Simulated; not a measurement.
# AlN: a line through a two-coordinate scan

How does the energy of AlN (P6_3/mmc, No. 194; 4 atoms in the cell) vary with amplitude of mode 10 (687 cm⁻¹), at amplitude of mode 4 (287 cm⁻¹) = −0.043 Å?

Computed with an electronic-structure code (DFT LDA, scalar-relativistic, plane waves, PAW, unless a step's input says otherwise).

3 further runs of the same task are left out: 3 set aside as unsound or not needed.

**1. Starting point**

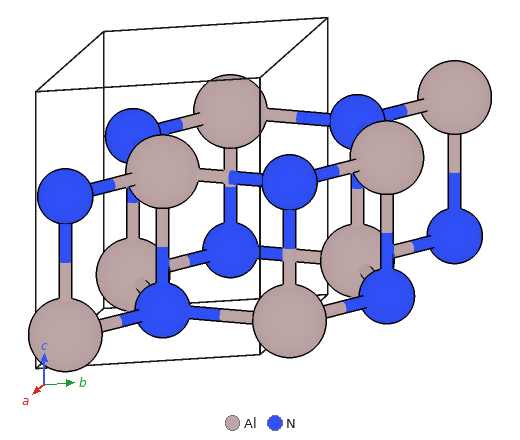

Start, viewed slightly off an axis; aluminium light grey, nitrogen blue. 2×2×1 cells are drawn.

As a file:

```
CELL_PARAMETERS angstrom
3.27586 0.00000 0.00000
-1.63793 2.83698 0.00000
0.00000 0.00000 4.10069
ATOMIC_POSITIONS crystal
Al 0.33333 0.66667 0.75000
Al 0.66667 0.33333 0.25000
N 0.33333 0.66667 0.25000
N 0.66667 0.33333 0.75000
```

It goes back to an entry of the Materials Project, which need not be the stable form.

This cell was relaxed beforehand with the same method: volume 9.53 Å³/atom, gap on the mesh 3.62 eV.

**2. Plan of the line**

The energy is mapped over two normal modes frozen in (zone-centre modes of the cell shown).

The axes are (1) amplitude of mode 4 (287 cm⁻¹), largest displacement: 11 values from −0.216 Å; (2) amplitude of mode 10 (687 cm⁻¹), largest displacement: 11 values from −0.078 Å.

Nothing else is relaxed (the cell and all other modes fixed). Energies count from the relaxed high-symmetry cell. Points are written as (first, second).

The modes come from a phonon run on the reference cell, made beforehand.

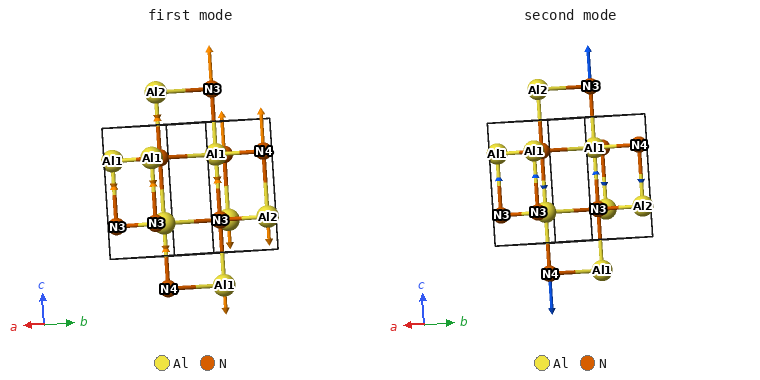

The reference structure; its two panels give the patterns of the first and the second mode as arrows.

Displacement patterns for an amplitude of 1 (Å):

```tsv
atom	x1	y1	z1	x2	y2	z2
Al1	0.000	0.000	-0.519	0.000	0.000	0.046
Al2	0.000	0.000	-0.519	0.000	0.000	-0.046
N3	0.000	0.000	1.000	0.000	0.000	1.000
N4	0.000	0.000	1.000	0.000	0.000	-1.000
```

**3. Point (−0.043 Å, −0.078 Å)**

input.yaml

```yaml
crystal:
  lattice:
    - [3.2758593918, 0.0, 0.0]
    - [-1.6379296959, 2.8369774526, 0.0]
    - [0.0, 0.0, 4.1006874222]
  atoms:
    - { symbol: Al, position: [0.3333333333, 0.6666666667, 0.7545880806] }
    - { symbol: Al, position: [0.6666666667, 0.3333333333, 0.2563498584] }
    - { symbol: "N", position: [0.3333333333, 0.6666666667, 0.2204439799] }
    - { symbol: "N", position: [0.6666666667, 0.3333333333, 0.758486382] }
basis:
  ecutwfc: 520.0
kpoints:
  mp_grid: { grid: [9, 9, 6] }
hamiltonian:
  xc: lda
  pseudopotentials: { kind: paw, paw: { folder: soft_1 } }
scf:
  occupations: { method: gaussian, width: 0.05 }
output:
  forces: true
  stress: true
  eigenvalues: true
```

On the command line:

```
> dft run input.yaml --threads 1 --pin off --max-ram 2048MiB --backend cpu --events-out ev --progress --plain --runs-dir out
```

Output, shortened:

```text
Warning: <dir> the record states the generating functional pbe (its physics header spells it `PBE`), which answers neither for hamiltonian.xc's functional nor for the lda family's — results may be inconsistent (PPs are generated against a specific XC)
[...]
Warning: RAYON_NUM_THREADS=1 ignored (pool sized by the plan → 1); use --threads N
[...]
Pseudopotentials: kind: paw
Pseudopotential: Al, paw, valence charge 3, recommended cutoff 420 eV (normal), <dir>
Pseudopotential: N, paw, valence charge 5, recommended cutoff 420 eV (normal), <dir>
Functional definition: SPW92
[...]
Crystal: 4 atoms, lattice volume = 38.110 Å³
Basis set: ecut = 520 eV, 1011 PW (Γ)
Bands: 12, of which v1, the nominal top of the filled ones, is band 8 counted from 1 (7 counted from 0)
Symmetry: 6 space group operations
Space group: P3m1 (ITA 156), of the structure as read, at distance tolerance 3.4e-5 Å
k-points: 62 of 486 (time reversal used)
[...]
SCF iter   1: F=—  HF=-1782.211004 eV  |F-HF|=—  |Δ(HF+E_count)|=         —  Δρ=1.39e-1  dr2=8.90e0  ethr=3.10e-3  ⟨swp⟩=5.8  Hψ=4690  notcnv=0
[...]
SCF iter   9: F=-1779.193792 eV  HF=-1779.193792 eV  |F-HF|=1.86e-10  |Δ(HF+E_count)|=   1.24e-9  Δρ=1.39e-6  dr2=4.18e-10  ethr=1.04e-10  ⟨swp⟩=1.1  Hψ=2232  notcnv=0
[...]
SCF converged after 9 iterations
Free energy (F): -1779.193792 eV
[...]
E sigma→0 (E₀):  -1779.193792 eV
Fermi energy:    10.904413 eV
[...]
--- Forces (eV/Å), atoms counted from 1 ---
  atom   1  Al    -0.00000000     0.00000000    -0.15424160
  atom   2  Al     0.00000000    -0.00000000    -0.36176240
  atom   3  N      0.00000000    -0.00000000     2.22938171
  atom   4  N     -0.00000000     0.00000000    -1.71338850
[...]
--- Stress (GPa, compression-positive) ---
        0.262576      -0.000000       0.000000
       -0.000000       0.262576       0.000000
        0.000000       0.000000       4.067352
  P = ⅓ Tr σ = 1.5308 GPa (15.308 kbar)
--- Band table (eV; the first three rows and the last of 62) ---
  k-point 0: bands = ["-7.7516", "-3.7239", "2.1032", "5.7928", "5.7928", "7.5878", "7.5878", "9.0558", "12.7530", "13.9012", "17.4719", "17.4719"]
[...]
```

Wall time 1.6 s (1 thread of AMD EPYC 9R45 (Zen 5), shared host); peak memory 0.38 GiB.

Energy on the map's scale: 0.17 eV.

**4. Point (−0.043 Å, −0.062 Å)**

input.yaml

```yaml
crystal:
  lattice:
    - [3.2758593918, 0.0, 0.0]
    - [-1.6379296959, 2.8369774526, 0.0]
    - [0.0, 0.0, 4.1006874222]
  atoms:
    - { symbol: Al, position: [0.3333333333, 0.6666666667, 0.7547642584] }
    - { symbol: Al, position: [0.6666666667, 0.3333333333, 0.2561736806] }
    - { symbol: "N", position: [0.3333333333, 0.6666666667, 0.2242482201] }
    - { symbol: "N", position: [0.6666666667, 0.3333333333, 0.7546821418] }
basis:
  ecutwfc: 520.0
kpoints:
  mp_grid: { grid: [9, 9, 6] }
hamiltonian:
  xc: lda
  pseudopotentials: { kind: paw, paw: { folder: soft_1 } }
scf:
  occupations: { method: gaussian, width: 0.05 }
output:
  forces: true
  stress: true
  eigenvalues: true
```

On the command line:

```
> dft run input.yaml --threads 1 --pin off --max-ram 2048MiB --backend cpu --events-out ev --progress --plain --runs-dir out
```

Output, shortened:

```text
Warning: <dir> the record states the generating functional pbe (its physics header spells it `PBE`), which answers neither for hamiltonian.xc's functional nor for the lda family's — results may be inconsistent (PPs are generated against a specific XC)
[...]
Warning: RAYON_NUM_THREADS=1 ignored (pool sized by the plan → 1); use --threads N
[...]
[... 4 set-up lines as earlier in the session ...]
[...]
Crystal: 4 atoms, lattice volume = 38.110 Å³
Basis set: ecut = 520 eV, 1011 PW (Γ)
Bands: 12, of which v1, the nominal top of the filled ones, is band 8 counted from 1 (7 counted from 0)
[... 2 set-up lines as earlier in the session ...]
k-points: 62 of 486 (time reversal used)
[...]
SCF iter   1: F=—  HF=-1782.255878 eV  |F-HF|=—  |Δ(HF+E_count)|=         —  Δρ=1.39e-1  dr2=8.84e0  ethr=3.10e-3  ⟨swp⟩=5.7  Hψ=4655  notcnv=0
[...]
SCF iter   9: F=-1779.249176 eV  HF=-1779.249176 eV  |F-HF|=4.72e-10  |Δ(HF+E_count)|=   1.15e-8  Δρ=1.68e-6  dr2=7.22e-10  ethr=1.61e-10  ⟨swp⟩=1.1  Hψ=2239  notcnv=0
[...]
SCF converged after 9 iterations
Free energy (F): -1779.249176 eV
[...]
E sigma→0 (E₀):  -1779.249176 eV
Fermi energy:    10.933135 eV
[...]
--- Forces (eV/Å), atoms counted from 1 ---
  atom   1  Al    -0.00000000     0.00000000    -0.14648348
  atom   2  Al     0.00000000    -0.00000000    -0.32633993
  atom   3  N      0.00000000    -0.00000000     1.80706259
  atom   4  N     -0.00000000     0.00000000    -1.33425993
[...]
--- Stress (GPa, compression-positive) ---
        0.052757      -0.000000       0.000000
       -0.000000       0.052757       0.000000
        0.000000       0.000000       3.291369
  P = ⅓ Tr σ = 1.1323 GPa (11.323 kbar)
--- Band table (eV; the first three rows and the last of 62) ---
  k-point 0: bands = ["-7.7448", "-3.7356", "2.1043", "5.7971", "5.7971", "7.5762", "7.5762", "9.0949", "12.7714", "13.8578", "17.4672", "17.4672"]
[...]
```

Wall time 1.5 s (1 thread of AMD EPYC 9R45 (Zen 5), shared host); peak memory 0.38 GiB.

That is 0.11 eV from the zero.

**5. The run at (−0.043 Å, −0.047 Å)**

input.yaml

```yaml
crystal:
  lattice:
    - [3.2758593918, 0.0, 0.0]
    - [-1.6379296959, 2.8369774526, 0.0]
    - [0.0, 0.0, 4.1006874222]
  atoms:
    - { symbol: Al, position: [0.3333333333, 0.6666666667, 0.7549404362] }
    - { symbol: Al, position: [0.6666666667, 0.3333333333, 0.2559975028] }
    - { symbol: "N", position: [0.3333333333, 0.6666666667, 0.2280524603] }
    - { symbol: "N", position: [0.6666666667, 0.3333333333, 0.7508779016] }
basis:
  ecutwfc: 520.0
kpoints:
  mp_grid: { grid: [9, 9, 6] }
hamiltonian:
  xc: lda
  pseudopotentials: { kind: paw, paw: { folder: soft_1 } }
scf:
  occupations: { method: gaussian, width: 0.05 }
output:
  forces: true
  stress: true
  eigenvalues: true
```

On the command line:

```
> dft run input.yaml --threads 1 --pin off --max-ram 2048MiB --backend cpu --events-out ev --progress --plain --runs-dir out
```

Output, shortened:

```text
Warning: <dir> the record states the generating functional pbe (its physics header spells it `PBE`), which answers neither for hamiltonian.xc's functional nor for the lda family's — results may be inconsistent (PPs are generated against a specific XC)
[...]
Warning: RAYON_NUM_THREADS=1 ignored (pool sized by the plan → 1); use --threads N
[...]
[... 4 set-up lines as earlier in the session ...]
[...]
Crystal: 4 atoms, lattice volume = 38.110 Å³
Basis set: ecut = 520 eV, 1011 PW (Γ)
Bands: 12, of which v1, the nominal top of the filled ones, is band 8 counted from 1 (7 counted from 0)
[... 2 set-up lines as earlier in the session ...]
k-points: 62 of 486 (time reversal used)
[...]
SCF iter   1: F=—  HF=-1782.290633 eV  |F-HF|=—  |Δ(HF+E_count)|=         —  Δρ=1.38e-1  dr2=8.80e0  ethr=3.10e-3  ⟨swp⟩=5.6  Hψ=4646  notcnv=0
[...]
SCF iter   8: F=-1779.292104 eV  HF=-1779.292104 eV  |F-HF|=1.16e-8  |Δ(HF+E_count)|=   6.63e-7  Δρ=1.29e-5  dr2=2.15e-8  ethr=6.25e-10  ⟨swp⟩=3.5  Hψ=3570  notcnv=0
[...]
SCF converged after 8 iterations
Free energy (F): -1779.292104 eV
[...]
E sigma→0 (E₀):  -1779.292104 eV
Fermi energy:    10.955638 eV
[...]
--- Forces (eV/Å), atoms counted from 1 ---
  atom   1  Al    -0.00000000     0.00000000    -0.14822605
  atom   2  Al     0.00000000    -0.00000000    -0.29112896
  atom   3  N      0.00000000    -0.00000000     1.39396361
  atom   4  N     -0.00000000     0.00000000    -0.95461548
[...]
--- Stress (GPa, compression-positive) ---
       -0.111275      -0.000000       0.000000
       -0.000000      -0.111275       0.000000
        0.000000       0.000000       2.689834
  P = ⅓ Tr σ = 0.8224 GPa (8.224 kbar)
--- Band table (eV; the first three rows and the last of 62) ---
  k-point 0: bands = ["-7.7395", "-3.7447", "2.1051", "5.8004", "5.8004", "7.5672", "7.5672", "9.1256", "12.7856", "13.8235", "17.4636", "17.4636"]
[...]
```

Wall time 1.4 s (1 thread of AMD EPYC 9R45 (Zen 5), shared host); peak memory 0.35 GiB.

That is 0.07 eV from the zero.

**6. Point (−0.043 Å, −0.031 Å)**

input.yaml

```yaml
crystal:
  lattice:
    - [3.2758593918, 0.0, 0.0]
    - [-1.6379296959, 2.8369774526, 0.0]
    - [0.0, 0.0, 4.1006874222]
  atoms:
    - { symbol: Al, position: [0.3333333333, 0.6666666667, 0.7551166139] }
    - { symbol: Al, position: [0.6666666667, 0.3333333333, 0.255821325] }
    - { symbol: "N", position: [0.3333333333, 0.6666666667, 0.2318567005] }
    - { symbol: "N", position: [0.6666666667, 0.3333333333, 0.7470736614] }
basis:
  ecutwfc: 520.0
kpoints:
  mp_grid: { grid: [9, 9, 6] }
hamiltonian:
  xc: lda
  pseudopotentials: { kind: paw, paw: { folder: soft_1 } }
scf:
  occupations: { method: gaussian, width: 0.05 }
output:
  forces: true
  stress: true
  eigenvalues: true
```

On the command line:

```
> dft run input.yaml --threads 1 --pin off --max-ram 2048MiB --backend cpu --events-out ev --progress --plain --runs-dir out
```

Output, shortened:

```text
[...]
SCF converged after 8 iterations
Free energy (F): -1779.322687 eV
[...]
E sigma→0 (E₀):  -1779.322687 eV
Fermi energy:    10.971851 eV
[...]
--- Forces (eV/Å), atoms counted from 1 ---
  atom   1  Al    -0.00000000     0.00000000    -0.15821135
  atom   2  Al     0.00000000    -0.00000000    -0.25731050
  atom   3  N      0.00000000     0.00000000     0.98883944
  atom   4  N     -0.00000000     0.00000000    -0.57331507
[...]
--- Stress (GPa, compression-positive) ---
       -0.228455      -0.000000       0.000000
       -0.000000      -0.228455       0.000000
        0.000000       0.000000       2.262280
  P = ⅓ Tr σ = 0.6018 GPa (6.018 kbar)
--- Band table (eV; the first three rows and the last of 62) ---
  k-point 0: bands = ["-7.7357", "-3.7511", "2.1057", "5.8027", "5.8027", "7.5607", "7.5607", "9.1478", "12.7959", "13.7987", "17.4610", "17.4610"]
[...]
```

Wall time 1.4 s (1 thread of AMD EPYC 9R45 (Zen 5), shared host); peak memory 0.37 GiB.

That is 0.037 eV from the zero.

**7. Point (−0.043 Å, −0.016 Å)**

input.yaml

```yaml
crystal:
  lattice:
    - [3.2758593918, 0.0, 0.0]
    - [-1.6379296959, 2.8369774526, 0.0]
    - [0.0, 0.0, 4.1006874222]
  atoms:
    - { symbol: Al, position: [0.3333333333, 0.6666666667, 0.7552927917] }
    - { symbol: Al, position: [0.6666666667, 0.3333333333, 0.2556451473] }
    - { symbol: "N", position: [0.3333333333, 0.6666666667, 0.2356609407] }
    - { symbol: "N", position: [0.6666666667, 0.3333333333, 0.7432694212] }
basis:
  ecutwfc: 520.0
kpoints:
  mp_grid: { grid: [9, 9, 6] }
hamiltonian:
  xc: lda
  pseudopotentials: { kind: paw, paw: { folder: soft_1 } }
scf:
  occupations: { method: gaussian, width: 0.05 }
output:
  forces: true
  stress: true
  eigenvalues: true
```

On the command line:

```
> dft run input.yaml --threads 1 --pin off --max-ram 2048MiB --backend cpu --events-out ev --progress --plain --runs-dir out
```

Output, shortened:

```text
Warning: <dir> the record states the generating functional pbe (its physics header spells it `PBE`), which answers neither for hamiltonian.xc's functional nor for the lda family's — results may be inconsistent (PPs are generated against a specific XC)
[...]
Warning: RAYON_NUM_THREADS=1 ignored (pool sized by the plan → 1); use --threads N
[...]
[... 4 set-up lines as earlier in the session ...]
[...]
Crystal: 4 atoms, lattice volume = 38.110 Å³
Basis set: ecut = 520 eV, 1011 PW (Γ)
Bands: 12, of which v1, the nominal top of the filled ones, is band 8 counted from 1 (7 counted from 0)
[... 2 set-up lines as earlier in the session ...]
k-points: 62 of 486 (time reversal used)
[...]
SCF iter   1: F=—  HF=-1782.330240 eV  |F-HF|=—  |Δ(HF+E_count)|=         —  Δρ=1.38e-1  dr2=8.75e0  ethr=3.10e-3  ⟨swp⟩=5.6  Hψ=4586  notcnv=0
[...]
SCF iter   9: F=-1779.341005 eV  HF=-1779.341005 eV  |F-HF|=2.35e-9  |Δ(HF+E_count)|=   4.46e-8  Δρ=3.70e-6  dr2=4.12e-9  ethr=6.25e-10  ⟨swp⟩=4.3  Hψ=2619  notcnv=0
[...]
SCF converged after 9 iterations
Free energy (F): -1779.341005 eV
[...]
E sigma→0 (E₀):  -1779.341005 eV
Fermi energy:    10.981633 eV
[...]
--- Forces (eV/Å), atoms counted from 1 ---
  atom   1  Al    -0.00000000     0.00000000    -0.17531975
  atom   2  Al     0.00000000    -0.00000000    -0.22594227
  atom   3  N      0.00000000    -0.00000000     0.59068398
  atom   4  N     -0.00000000     0.00000000    -0.18940640
[...]
--- Stress (GPa, compression-positive) ---
       -0.298856      -0.000000       0.000000
       -0.000000      -0.298856       0.000000
        0.000000       0.000000       2.006803
  P = ⅓ Tr σ = 0.4697 GPa (4.697 kbar)
--- Band table (eV; the first three rows and the last of 62) ---
  k-point 0: bands = ["-7.7335", "-3.7550", "2.1061", "5.8041", "5.8041", "7.5569", "7.5569", "9.1612", "12.8021", "13.7838", "17.4595", "17.4595"]
[...]
```

It took 1.4 s on 1 thread of AMD EPYC 9R45 (Zen 5), shared host; peak memory 0.38 GiB.

That is 0.019 eV from the zero.

**8. Grid point (−0.043 Å, 0.000 Å)**

input.yaml

```yaml
crystal:
  lattice:
    - [3.2758593918, 0.0, 0.0]
    - [-1.6379296959, 2.8369774526, 0.0]
    - [0.0, 0.0, 4.1006874222]
  atoms:
    - { symbol: Al, position: [0.3333333333, 0.6666666667, 0.7554689695] }
    - { symbol: Al, position: [0.6666666667, 0.3333333333, 0.2554689695] }
    - { symbol: "N", position: [0.3333333333, 0.6666666667, 0.2394651809] }
    - { symbol: "N", position: [0.6666666667, 0.3333333333, 0.7394651809] }
basis:
  ecutwfc: 520.0
kpoints:
  mp_grid: { grid: [9, 9, 6] }
hamiltonian:
  xc: lda
  pseudopotentials: { kind: paw, paw: { folder: soft_1 } }
scf:
  occupations: { method: gaussian, width: 0.05 }
output:
  forces: true
  stress: true
  eigenvalues: true
```

On the command line:

```
> dft run input.yaml --threads 1 --pin off --max-ram 2048MiB --backend cpu --events-out ev --progress --plain --runs-dir out
```

Output, shortened:

```text
[...]
SCF converged after 6 iterations
Free energy (F): -1779.347106 eV
[...]
E sigma→0 (E₀):  -1779.347106 eV
Fermi energy:    10.984922 eV
[...]
--- Forces (eV/Å), atoms counted from 1 ---
  atom   1  Al     0.00000000     0.00000000    -0.19816977
  atom   2  Al    -0.00000000    -0.00000000    -0.19816977
  atom   3  N     -0.00000000    -0.00000000     0.19801146
  atom   4  N      0.00000000     0.00000000     0.19801146
[...]
--- Stress (GPa, compression-positive) ---
       -0.321953       0.000000      -0.000000
        0.000000      -0.321953       0.000000
       -0.000000       0.000000       1.921368
  P = ⅓ Tr σ = 0.4258 GPa (4.258 kbar)
--- Band table (eV; the first three rows and the last of 48) ---
  k-point 0: bands = ["-7.7327", "-3.7563", "2.1063", "5.8046", "5.8046", "7.5556", "7.5556", "9.1657", "12.8041", "13.7788", "17.4590", "17.4590"]
[...]
```

Wall time 0.96 s (1 thread of AMD EPYC 9R45 (Zen 5), shared host); peak memory 0.36 GiB.

That is 0.012 eV from the zero.

**9. The line in numbers**

| amplitude of mode 10 (687 cm⁻¹), largest displacement (Å) | step | energy (eV) | slope (eV per Å) | pressure (GPa) | band gap on the k-mesh (eV) | largest force on an atom (eV/Å) |
| --- | --- | --- | --- | --- | --- | --- |
| −0.078 | 3 | 0.17 | −4.0 | 1.53 | 3.697 | 2.23 |
| −0.062 | 4 | 0.11 | −3.1 | 1.13 | 3.676 | 1.81 |
| −0.047 | 5 | 0.07 | −2.4 | 0.82 | 3.660 | 1.39 |
| −0.031 | 6 | 0.037 | −1.6 | 0.60 | 3.648 | 0.99 |
| −0.016 | 7 | 0.019 | −0.8 | 0.47 | 3.641 | 0.59 |
| 0.000 | 8 | 0.012 | 0.0 | 0.43 | 3.638 | 0.20 |
| 0.016 | – | 0.019 | 0.8 | 0.47 | 3.641 | 0.59 |
| 0.031 | – | 0.037 | 1.6 | 0.60 | 3.648 | 0.99 |
| 0.047 | – | 0.07 | 2.4 | 0.82 | 3.660 | 1.39 |
| 0.062 | – | 0.11 | 3.1 | 1.13 | 3.676 | 1.81 |
| 0.078 | – | 0.17 | 4.0 | 1.53 | 3.697 | 2.23 |

Energies count from the relaxed high-symmetry cell. Rows without a step come from runs not printed here or follow by symmetry. Slopes come from the forces (and the stress, where the cell changes), not from differences of energies.

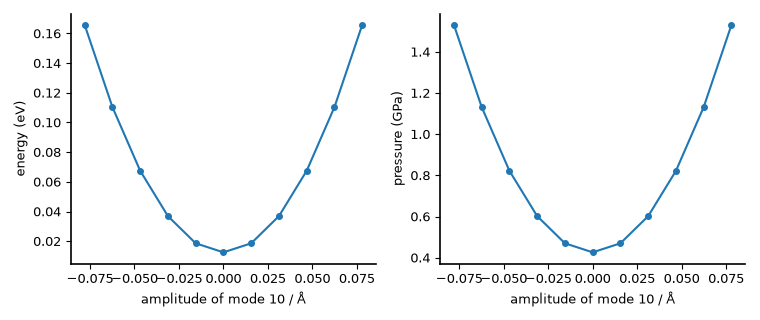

Energy and pressure along the line.

In words: The lowest point of the line is at 0.000 Å, 0.012 eV from the zero. A fit to energies and slopes at the lowest point and its two neighbours puts the minimum at 0.0000 Å, with a curvature of about 50 eV per Å². The highest point computed, at −0.078 Å, lies 0.15 eV above the lowest. This is one cut through a surface in two coordinates; the map's lowest point lies off it.

The gaps are Kohn-Sham values of a semilocal functional, not quasiparticle or optical gaps. Such gaps usually fall short of the measured ones.
